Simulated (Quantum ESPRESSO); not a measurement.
The system is BaTiO3, space group Pm-3m.

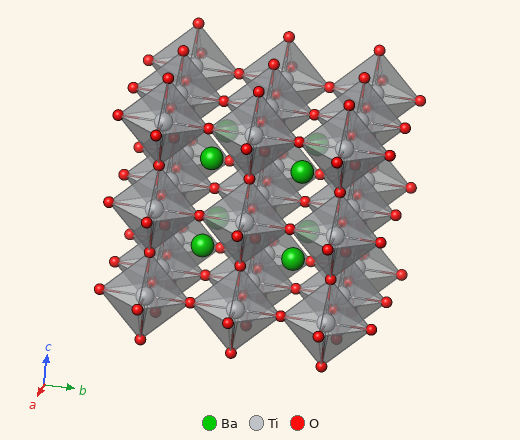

The structure (barium green, titanium light grey, oxygen red). 2×2×2 cells are drawn. Some periodic images of atoms are drawn too.

Symmetry: Pm-3m, No. 221, cubic system. The conventional cell has a = 3.946 Å, b = 3.946 Å, c = 3.946 Å, α = 90.00°, β = 90.00°, γ = 90.00°. Nearest to Ba lie 12 O at 2.79 Å. Nearest to Ti lie 6 O at 1.97 Å. Nearest to O lie 2 Ti at 1.97 Å and 4 Ba at 2.79 Å. Farther neighbours and most contacts between anions are not listed.

```xyz
5
Lattice="3.9456 0.0000 0.0000 0.0000 3.9456 0.0000 0.0000 0.0000 3.9456" Properties=species:S:1:pos:R:3 pbc="T T T"
Ba    1.9728    1.9728    1.9728
Ti    0.0000    0.0000    0.0000
O     1.9728    0.0000    0.0000
O     0.0000    1.9728    0.0000
O     0.0000    0.0000    1.9728
```

Level of theory: DFT LDA, scalar-relativistic, plane waves, JTH PAW pseudopotentials, in Quantum ESPRESSO 7.5. Settings: cutoff 60 Ry, 8×8×8 k-mesh, fixed occupations, response threshold 1.00e-18, field response on, q point (0, 0, 0).

**Question.** Give the Born charge (rows field, columns displacement), before the sum rule at this level of theory.

Neutrality makes the Born charges add up to zero, which they do to 0.01 e. The most electronegative element, O, alone carries negative charge. Symmetry leaves 3 kinds of site among the 5 atoms, and equivalent atoms share their principal values. Mean Born charge (rows field, columns displacement), before the sum rule: Ba1 2.76, Ti2 7.38, O3 -3.37 e.

Born charge (rows field, columns displacement), before the sum rule (e), principal values of the symmetric part by kind of site:

| atom | atoms with these values | low | middle | high | mean |
| --- | --- | --- | --- | --- | --- |
| Ba1 | 1 | 2.76 | 2.76 | 2.76 | 2.76 |
| Ti2 | 1 | 7.38 | 7.38 | 7.38 | 7.38 |
| O3 | 3 | -5.81 | -2.16 | -2.16 | -3.37 |

In full for O3:

```
-5.81  0.00  0.00
 0.00 -2.16  0.00
 0.00  0.00 -2.16
```

Measured cost of this study's runs, whether or not they are used above (LDA, BaTiO3, 5 atoms, k-mesh 8×8×8, cutoff 60 Ry), all on 4 MPI ranks of Arm Neoverse V1, shared host:

| program | run | wall time |
| --- | --- | --- |
| Quantum ESPRESSO's pw.x | SCF | 41 s |
| Quantum ESPRESSO's ph.x | phonons by linear response | 17 min |

Each time is that of one step. Some steps read the files of earlier runs, which need not all be listed here.

[Host names and launcher messages were left out of these logs when they were recorded.]

[Logs are printed without paths, hosts, clocks, repeated set-up lines and the standing remarks that a program may print on its own settings, such as how far it seeks lower states.]

[Hosts, paths, dates, database ids (printed as entryN), source tags and the programs' standing remarks are cut or masked in the printed files.]
